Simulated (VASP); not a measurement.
# LaNi2As2: structure and properties in VASP, part 13 of 15

What structure and properties does PBEsol + U give LaNi2As2, and how near are they to the measured ones? The start is a computed cell from the Materials Project.

VASP 6.6.1, plane waves and PAW; the level of theory is named at each step.

Still holding for the runs below: This run allows spin, but its moments start at zero, where symmetry between the spins tends to hold them, although Ni can carry a moment. Its electron count is odd, so without a moment it is a metal by construction. A U on the itinerant d states of such a compound is hard to justify; it moves the bands at the Fermi level.

So far. Step 15 (Volume scan with PBEsol + U, volume scale 0.96): The pressure falls from 9.62 to 6.03 GPa.

## Step 16: Volume scan with PBEsol + U, volume scale 0.98

Level of this step: PBEsol, DFT+U (Ni d 4 eV), zero-moment start; plane waves and PAW (La, Ni, As) (VASP).

Contents of INCAR:

```
SYSTEM = LaNi2As2
PREC = Accurate
ENCUT = 400
EDIFF = 1E-06
NELM = 150
ISMEAR = 1
SIGMA = 0.2
LREAL = .FALSE.
ALGO = Normal
GGA = PS
NBANDS = 29
ISPIN = 2
MAGMOM = 0 -0 -0 0 0
LDAU = .TRUE.
LDAUTYPE = 2
LDAUL = -1 2 -1
LDAUU = 0 4 0
LDAUJ = 0 0 0
LDAUPRINT = 1
LASPH = .TRUE.
LMAXMIX = 6
AMIX = 0.2
BMIX = 1E-04
AMIX_MAG = 0.8
BMIX_MAG = 1E-04
LORBIT = 11
LWAVE = .FALSE.
LCHARG = .FALSE.
KPAR = 8
ISIF = 2
```

Contents of POSCAR:

```
LaNi2As2
1.0
   -2.0284686878      2.0284686878      4.8565610915
    2.0284686878     -2.0284686878      4.8565610915
    2.0284686878      2.0284686878     -4.8565610915
La Ni As
1 2 2
Direct
    0.0000000000      0.0000000000      0.0000000000
    0.2500000000      0.7500000000      0.5000000000
    0.7500000000      0.2500000000      0.5000000000
    0.6364133079      0.6364133079      0.0000000000
    0.3635866921      0.3635866921      0.0000000000
```

Contents of KPOINTS:

```
Automatic mesh
0
Gamma
8 8 8
0 0 0
```

The projector-augmented-wave data sets are La, Ni and As (PBE family, release 64).

Launch:

```
> mpirun -np 8 vasp_std
```

The program printed:

```text
[... set-up lines as in an earlier step ...]
 entering main loop
       N       E                     dE             d eps       ncg     rms          rms(c)
DAV:   1     0.285231472927E+03    0.28523E+03   -0.13549E+04  7132   0.161E+03
DAV:   2     0.125767509551E+02   -0.27265E+03   -0.25369E+03  7339   0.297E+02
DAV:   3    -0.259305313349E+02   -0.38507E+02   -0.36094E+02  8498   0.133E+02
DAV:   4    -0.288421506073E+02   -0.29116E+01   -0.28708E+01 12099   0.368E+01
[...]
DAV:  17    -0.275558448407E+02   -0.52568E-05   -0.29048E-05 10425   0.278E-02    0.193E-02
DAV:  18    -0.275558383459E+02    0.64949E-05   -0.27244E-05 13117   0.582E-02    0.537E-03
DAV:  19    -0.275558390907E+02   -0.74485E-06   -0.33262E-06 10030   0.981E-03
   1 F= -.27555839E+02 E0= -.27556858E+02  d E =0.305639E-02  mag=     0.0000
```

The job ended after 89 s (8 MPI ranks of Intel Xeon Platinum 8259CL at 2.50GHz (Skylake/Cascade Lake), shared host; peak memory 3.3 GiB; 12 min of CPU time).

From OUTCAR (step 16):

```text
  Total        1.4974061      1.4974061      1.2684869      0.0000000      0.0000000     -0.0000000
  in kB       30.0140585     30.0140585     25.4255932      0.0000000      0.0000000     -0.0000000
  external PRESSURE =      28.4845701 kB  Pullay stress =       0.0000000 kB

 POSITION                                       TOTAL-FORCE (eV/Angst)
 -----------------------------------------------------------------------------------
      0.00000      0.00000      0.00000        -0.000000     -0.000000     -0.000000
      2.02847      0.00000      2.42828        -0.000000     -0.000000     -0.000000
      0.00000      2.02847      2.42828        -0.000000     -0.000000     -0.000000
      0.00000      0.00000      6.18156        -0.000000     -0.000000     -0.106841
      0.00000      0.00000      3.53156         0.000000      0.000000      0.106841
 -----------------------------------------------------------------------------------
    total drift:                                0.000000     -0.000000     -0.000000

  FREE ENERGIE OF THE ION-ELECTRON SYSTEM (eV)
  ---------------------------------------------------
  free  energy   TOTEN  =       -27.5558390907 eV

  energy  without entropy=      -27.5588954758  energy(sigma->0) =      -27.55685789

 magnetization (x)
# of ion       s       p       d       f       tot
--------------------------------------------------
    1       -0.000   0.000  -0.000  -0.000  -0.000
    2        0.000   0.000   0.000   0.000   0.000
    3        0.000   0.000   0.000   0.000   0.000
    4        0.000   0.000  -0.000   0.000   0.000
    5        0.000   0.000  -0.000   0.000   0.000
--------------------------------------------------
tot         -0.000   0.000   0.000  -0.000   0.000

[... 1 part as in an earlier step ...]

[... 2 further parts left out ...]
[key lines of the parts left out:]
E-fermi :   9.4805
```

The pressure falls from 6.03 to 2.85 GPa.

The run ends at a pressure of 2.85 GPa, with forces up to 0.11 eV/Å.

## Step 17: Volume scan with PBEsol + U, volume scale 1

INCAR is that of step 16.

POSCAR: that of step 16 with these lines changed.

```diff
@@ -2,5 +2,5 @@
 1.0
-   -2.0284686878      2.0284686878      4.8565610915
-    2.0284686878     -2.0284686878      4.8565610915
-    2.0284686878      2.0284686878     -4.8565610915
+   -2.0421749731      2.0421749731      4.8893766889
+    2.0421749731     -2.0421749731      4.8893766889
+    2.0421749731      2.0421749731     -4.8893766889
 La Ni As
```

KPOINTS is that of step 16.

Launch:

```
> mpirun -np 8 vasp_std
```

The program printed:

```text
[... set-up lines as in an earlier step ...]
 entering main loop
       N       E                     dE             d eps       ncg     rms          rms(c)
DAV:   1     0.286960244536E+03    0.28696E+03   -0.13562E+04  7068   0.161E+03
DAV:   2     0.130393371979E+02   -0.27392E+03   -0.25496E+03  7379   0.295E+02
DAV:   3    -0.258863429515E+02   -0.38926E+02   -0.36577E+02  8420   0.133E+02
DAV:   4    -0.287913060055E+02   -0.29050E+01   -0.28495E+01 12077   0.363E+01
[...]
DAV:  17    -0.275748197790E+02   -0.44400E-05   -0.24624E-05 10558   0.264E-02    0.212E-02
DAV:  18    -0.275748121503E+02    0.76287E-05   -0.31846E-05 12770   0.613E-02    0.546E-03
DAV:  19    -0.275748128464E+02   -0.69612E-06   -0.34418E-06  9960   0.103E-02
   1 F= -.27574813E+02 E0= -.27575842E+02  d E =0.308845E-02  mag=    -0.0000
```

It took 91 s on 8 MPI ranks; peak memory 3.3 GiB; 12 min of CPU time.

From OUTCAR (step 17):

```text
  Total        0.0208379      0.0208379     -0.0317734      0.0000000      0.0000000      0.0000000
  in kB        0.4093219      0.4093219     -0.6241294      0.0000000      0.0000000      0.0000000
  external PRESSURE =       0.0648381 kB  Pullay stress =       0.0000000 kB

 POSITION                                       TOTAL-FORCE (eV/Angst)
 -----------------------------------------------------------------------------------
      0.00000      0.00000      0.00000         0.000000      0.000000      0.000000
      2.04217      0.00000      2.44469         0.000000      0.000000     -0.000000
      0.00000      2.04217      2.44469         0.000000      0.000000     -0.000000
      0.00000      0.00000      6.22333        -0.000000     -0.000000      0.001688
      0.00000      0.00000      3.55542        -0.000000     -0.000000     -0.001688
 -----------------------------------------------------------------------------------
    total drift:                                0.000000     -0.000000     -0.000000

  FREE ENERGIE OF THE ION-ELECTRON SYSTEM (eV)
  ---------------------------------------------------
  free  energy   TOTEN  =       -27.5748128464 eV

  energy  without entropy=      -27.5779012921  energy(sigma->0) =      -27.57584233

 magnetization (x)
# of ion       s       p       d       f       tot
--------------------------------------------------
    1        0.000  -0.000  -0.000  -0.000   0.000
    2       -0.000  -0.000   0.000   0.000   0.000
    3       -0.000  -0.000   0.000   0.000   0.000
    4        0.000   0.000  -0.000   0.000   0.000
    5        0.000   0.000  -0.000   0.000   0.000
--------------------------------------------------
tot          0.000   0.000   0.000  -0.000   0.000

[... 2 parts as in an earlier step ...]

[... 1 further part left out ...]
[key lines of the parts left out:]
E-fermi :   9.2309
```

The pressure falls from 2.85 to 0.01 GPa.

The run ends at a pressure of 0.01 GPa, with forces up to 0.0017 eV/Å.

## Step 18: Volume scan with PBEsol + U, volume scale 1.02

INCAR is that of step 17.

POSCAR: that of step 17 with these lines changed.

```diff
@@ -2,5 +2,5 @@
 1.0
-   -2.0421749731      2.0421749731      4.8893766889
-    2.0421749731     -2.0421749731      4.8893766889
-    2.0421749731      2.0421749731     -4.8893766889
+   -2.0556997048      2.0556997048      4.9217576106
+    2.0556997048     -2.0556997048      4.9217576106
+    2.0556997048      2.0556997048     -4.9217576106
 La Ni As
```

KPOINTS is that of step 17.

Launch:

```
> mpirun -np 8 vasp_std
```

The program printed:

```text
[... set-up lines as in an earlier step ...]
 entering main loop
       N       E                     dE             d eps       ncg     rms          rms(c)
DAV:   1     0.284107408862E+03    0.28411E+03   -0.13520E+04  7108   0.160E+03
DAV:   2     0.126750615898E+02   -0.27143E+03   -0.25290E+03  7326   0.295E+02
DAV:   3    -0.257826666524E+02   -0.38458E+02   -0.36306E+02  8495   0.131E+02
DAV:   4    -0.287317367289E+02   -0.29491E+01   -0.29001E+01 12110   0.362E+01
[...]
DAV:  17    -0.275663092883E+02   -0.25224E-05   -0.13167E-05 10018   0.195E-02    0.224E-02
DAV:  18    -0.275663013060E+02    0.79823E-05   -0.31432E-05 12237   0.608E-02    0.495E-03
DAV:  19    -0.275663019605E+02   -0.65446E-06   -0.40213E-06  9686   0.116E-02
   1 F= -.27566302E+02 E0= -.27567352E+02  d E =0.315100E-02  mag=    -0.0000
```

Run time: 86 s. Hardware: 8 MPI ranks; peak memory 3.3 GiB; 11 min of CPU time.

Parts of OUTCAR (step 18):

```text
  Total       -1.3534716     -1.3534716     -1.2417474      0.0000000      0.0000000     -0.0000000
  in kB      -26.0651458    -26.0651458    -23.9135634      0.0000000      0.0000000     -0.0000000
  external PRESSURE =     -25.3479517 kB  Pullay stress =       0.0000000 kB

 POSITION                                       TOTAL-FORCE (eV/Angst)
 -----------------------------------------------------------------------------------
      0.00000      0.00000      0.00000         0.000000      0.000000      0.000000
      2.05570      0.00000      2.46088         0.000000      0.000000      0.000000
      0.00000      2.05570      2.46088         0.000000      0.000000      0.000000
      0.00000      0.00000      6.26454        -0.000000     -0.000000      0.100989
      0.00000      0.00000      3.57897         0.000000      0.000000     -0.100989
 -----------------------------------------------------------------------------------
    total drift:                                0.000000     -0.000000     -0.000000

  FREE ENERGIE OF THE ION-ELECTRON SYSTEM (eV)
  ---------------------------------------------------
  free  energy   TOTEN  =       -27.5663019605 eV

  energy  without entropy=      -27.5694529579  energy(sigma->0) =      -27.56735229

 magnetization (x)
# of ion       s       p       d       f       tot
--------------------------------------------------
    1        0.000   0.000   0.000   0.000   0.000
    2        0.000   0.000  -0.000   0.000  -0.000
    3        0.000   0.000  -0.000   0.000  -0.000
    4       -0.000  -0.000   0.000   0.000  -0.000
    5       -0.000  -0.000   0.000   0.000  -0.000
--------------------------------------------------
tot          0.000  -0.000  -0.000   0.000  -0.000

[... 1 part as in an earlier step ...]

[... 2 further parts left out ...]
[key lines of the parts left out:]
E-fermi :   8.9906
```

The pressure falls from 0.01 to -2.53 GPa.

The run ends at a pressure of -2.53 GPa, with forces up to 0.10 eV/Å.

## Step 19: Volume scan with PBEsol + U, volume scale 1.04

INCAR is that of step 18.

POSCAR: that of step 18 with these lines changed.

```diff
@@ -2,5 +2,5 @@
 1.0
-   -2.0556997048      2.0556997048      4.9217576106
-    2.0556997048     -2.0556997048      4.9217576106
-    2.0556997048      2.0556997048     -4.9217576106
+   -2.0690487782      2.0690487782      4.9537179712
+    2.0690487782     -2.0690487782      4.9537179712
+    2.0690487782      2.0690487782     -4.9537179712
 La Ni As
```

KPOINTS is that of step 18.

Launch:

```
> mpirun -np 8 vasp_std
```

The program printed:

```text
[... set-up lines as in an earlier step ...]
 entering main loop
       N       E                     dE             d eps       ncg     rms          rms(c)
DAV:   1     0.283873534248E+03    0.28387E+03   -0.13470E+04  7060   0.158E+03
DAV:   2     0.135360084892E+02   -0.27034E+03   -0.25247E+03  7358   0.293E+02
DAV:   3    -0.257700949943E+02   -0.39306E+02   -0.36793E+02  8762   0.131E+02
DAV:   4    -0.286412434685E+02   -0.28711E+01   -0.28264E+01 12050   0.365E+01
[...]
DAV:  17    -0.275331357199E+02   -0.18217E-05   -0.14162E-05  9563   0.203E-02    0.245E-02
DAV:  18    -0.275331268309E+02    0.88891E-05   -0.39623E-05 12363   0.654E-02    0.568E-03
DAV:  19    -0.275331274764E+02   -0.64558E-06   -0.37970E-06  9564   0.122E-02
   1 F= -.27533127E+02 E0= -.27534208E+02  d E =0.324213E-02  mag=     0.0000
```

It took 90 s on 8 MPI ranks; peak memory 3.4 GiB.

Parts of OUTCAR (step 19):

```text
  Total       -2.6307858     -2.6307858     -2.3686815      0.0000000      0.0000000     -0.0000000
  in kB      -49.6893535    -49.6893535    -44.7388205      0.0000000      0.0000000     -0.0000000
  external PRESSURE =     -48.0391758 kB  Pullay stress =       0.0000000 kB

 POSITION                                       TOTAL-FORCE (eV/Angst)
 -----------------------------------------------------------------------------------
      0.00000      0.00000      0.00000        -0.000000     -0.000000      0.000000
      2.06905      0.00000      2.47686        -0.000000     -0.000000     -0.000000
      0.00000      2.06905      2.47686        -0.000000     -0.000000      0.000000
      0.00000      0.00000      6.30522        -0.000000     -0.000000      0.191719
      0.00000      0.00000      3.60221         0.000000      0.000000     -0.191719
 -----------------------------------------------------------------------------------
    total drift:                                0.000000     -0.000000     -0.000000

  FREE ENERGIE OF THE ION-ELECTRON SYSTEM (eV)
  ---------------------------------------------------
  free  energy   TOTEN  =       -27.5331274764 eV

  energy  without entropy=      -27.5363696110  energy(sigma->0) =      -27.53420819

 magnetization (x)
# of ion       s       p       d       f       tot
--------------------------------------------------
    1        0.000  -0.000  -0.000   0.000   0.000
    2        0.000   0.000  -0.000   0.000  -0.000
    3        0.000   0.000  -0.000   0.000  -0.000
    4       -0.000  -0.000   0.000   0.000  -0.000
    5       -0.000  -0.000   0.000   0.000  -0.000
--------------------------------------------------
tot          0.000  -0.000  -0.000   0.000  -0.000

[... 1 part as in an earlier step ...]

[... 2 further parts left out ...]
[key lines of the parts left out:]
E-fermi :   8.7592
```

The pressure falls from -2.53 to -4.80 GPa.

The run ends at a pressure of -4.80 GPa, with forces up to 0.19 eV/Å.

## Step 20: Volume scan with PBEsol + U, volume scale 1.06

A prediction first. A parabola through the 6 pressures of evenly scaled cells so far, P = -0.01 -135.0 t +330 t² GPa with t = ln(V/V₁) and V₁ the volume at scale 1, gives -6.75 GPa at t = +0.0583.

INCAR is that of step 19.

POSCAR: that of step 19 with these lines changed.

```diff
@@ -2,5 +2,5 @@
 1.0
-   -2.0690487782      2.0690487782      4.9537179712
-    2.0690487782     -2.0690487782      4.9537179712
-    2.0690487782      2.0690487782     -4.9537179712
+   -2.0822277882      2.0822277882      4.9852711657
+    2.0822277882     -2.0822277882      4.9852711657
+    2.0822277882      2.0822277882     -4.9852711657
 La Ni As
```

KPOINTS is that of step 19.

Launch:

```
> mpirun -np 8 vasp_std
```

The program printed:

```text
[... set-up lines as in an earlier step ...]
 entering main loop
       N       E                     dE             d eps       ncg     rms          rms(c)
DAV:   1     0.284642945367E+03    0.28464E+03   -0.13526E+04  7084   0.159E+03
DAV:   2     0.137885977021E+02   -0.27085E+03   -0.25270E+03  7390   0.291E+02
DAV:   3    -0.254216977297E+02   -0.39210E+02   -0.36772E+02  8512   0.131E+02
DAV:   4    -0.285194430716E+02   -0.30977E+01   -0.30357E+01 12081   0.364E+01
[...]
DAV:  17    -0.274783833581E+02   -0.13621E-05   -0.14708E-05  8985   0.205E-02    0.245E-02
DAV:  18    -0.274783744439E+02    0.89142E-05   -0.40412E-05 12438   0.654E-02    0.556E-03
DAV:  19    -0.274783750609E+02   -0.61701E-06   -0.34308E-06  9167   0.118E-02
   1 F= -.27478375E+02 E0= -.27479484E+02  d E =0.332791E-02  mag=    -0.0000
```

It took 90 s on 8 MPI ranks; peak memory 3.4 GiB.

OUTCAR, selected parts (step 20):

```text
  Total       -3.8164362     -3.8164362     -3.4152194      0.0000000      0.0000000     -0.0000000
  in kB      -70.7234327    -70.7234327    -63.2883737      0.0000000      0.0000000     -0.0000000
  external PRESSURE =     -68.2450797 kB  Pullay stress =       0.0000000 kB

 POSITION                                       TOTAL-FORCE (eV/Angst)
 -----------------------------------------------------------------------------------
      0.00000      0.00000      0.00000        -0.000000     -0.000000     -0.000000
      2.08223      0.00000      2.49264        -0.000000     -0.000000     -0.000000
      0.00000      2.08223      2.49264        -0.000000     -0.000000     -0.000000
      0.00000      0.00000      6.34539         0.000000      0.000000      0.274173
      0.00000      0.00000      3.62516         0.000000      0.000000     -0.274173
 -----------------------------------------------------------------------------------
    total drift:                                0.000000     -0.000000     -0.000000

  FREE ENERGIE OF THE ION-ELECTRON SYSTEM (eV)
  ---------------------------------------------------
  free  energy   TOTEN  =       -27.4783750609 eV

  energy  without entropy=      -27.4817029720  energy(sigma->0) =      -27.47948436

 magnetization (x)
# of ion       s       p       d       f       tot
--------------------------------------------------
    1        0.000  -0.000   0.000   0.000   0.000
    2       -0.000   0.000  -0.000   0.000  -0.000
    3       -0.000   0.000  -0.000   0.000  -0.000
    4       -0.000  -0.000   0.000   0.000  -0.000
    5       -0.000  -0.000   0.000   0.000  -0.000
--------------------------------------------------
tot          0.000  -0.000  -0.000   0.000  -0.000

[... 1 part as in an earlier step ...]

[... 2 further parts left out ...]
[key lines of the parts left out:]
E-fermi :   8.5361
```

The pressure falls from -4.80 to -6.82 GPa. The parabola predicted -6.75 GPa, +0.07 GPa off.

## Step 21: Comparing the runs

Times are for 8 MPI ranks of Intel Xeon Platinum 8259CL at 2.50GHz (Skylake/Cascade Lake), shared host. The series side by side:

```tsv
no.	volume scale	energy above the lowest point (meV/atom)	pressure (GPa)	time	memory (GiB)
1	0.94	30.58	9.623	63 s	3.2
2	0.96	13.73	6.034	86 s	3.3
3	0.98	3.8	2.848	89 s	3.3
4	1	0	0.006484	91 s	3.3
5	1.02	1.7	-2.535	86 s	3.3
6	1.04	8.33	-4.804	90 s	3.4
7	1.06	19.27	-6.825	90 s	3.4
```

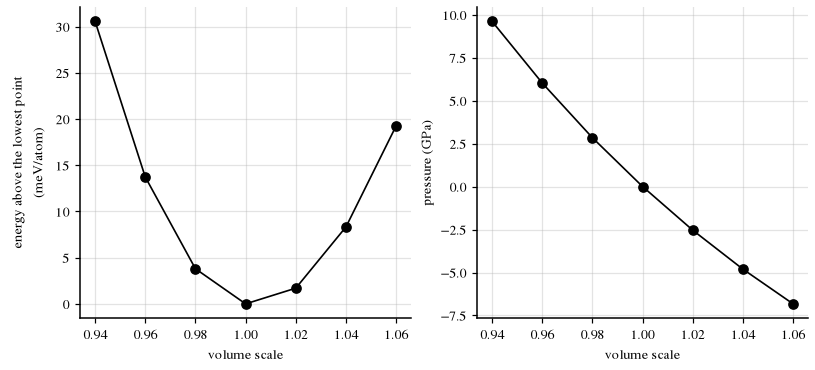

The series as plots.

## Step 22: Fit for PBEsol + U

This step: Birch-Murnaghan fit, PBEsol, DFT+U (Ni d 4 eV); plane waves and PAW (VASP 6.6.1).

This step runs nothing: it gathers the runs above.

Numbers from this step:

```
pressure derivative of the bulk modulus : 4.745
r.m.s. error of the fit                 : 8.74e-6 eV/atom
minimum inside the sampled range        : yes
bulk modulus                            : 132.5 GPa
equilibrium volume of the fit           : 16.37 Å³/atom
```

The energy above the fitted minimum by volume:

```tsv
volume (Å³/atom)	energy above the fitted minimum (eV/atom)
15.334	0.0307
15.660	0.0138
15.987	0.00387
16.313	7.5e-5
16.639	0.00177
16.965	0.00840
17.292	0.0193
```

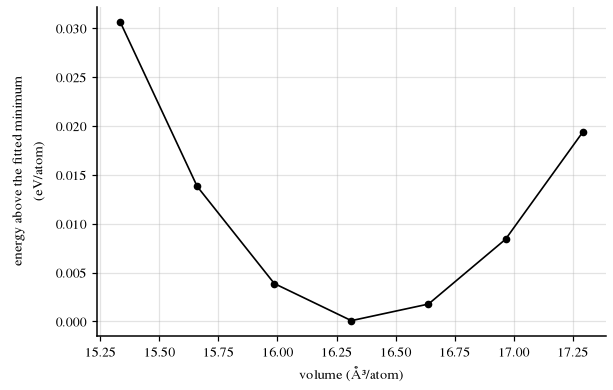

Energy above the fitted minimum against volume.

The fitted volume lies +0.34 % from the relaxed one. At a finite cutoff and mesh the minimum of the energy and the zero of the stress don't quite coincide, and the relaxation stops at a threshold. The atoms bear forces along the scan, since they were held; freeing them would lower the modulus.

(Part 13 of 15 ends here.)

[Lines on the potential files, build, host, timing and source positions are cut from VASP's logs without a mark.]

[Logs are printed without paths, hosts, clocks, repeated set-up lines and the standing remarks that a program may print on its own settings, such as how far it seeks lower states.]

[Hosts, paths, dates, database ids (printed as entryN), source tags and the programs' standing remarks are cut or masked in the printed files.]

[A measured line is paired with the nearest computed mode of its activity, which favours agreement.]

[In band tables of VASP the shares of atoms and orbitals are scaled to a sum of 1 inside the atoms' spheres.]
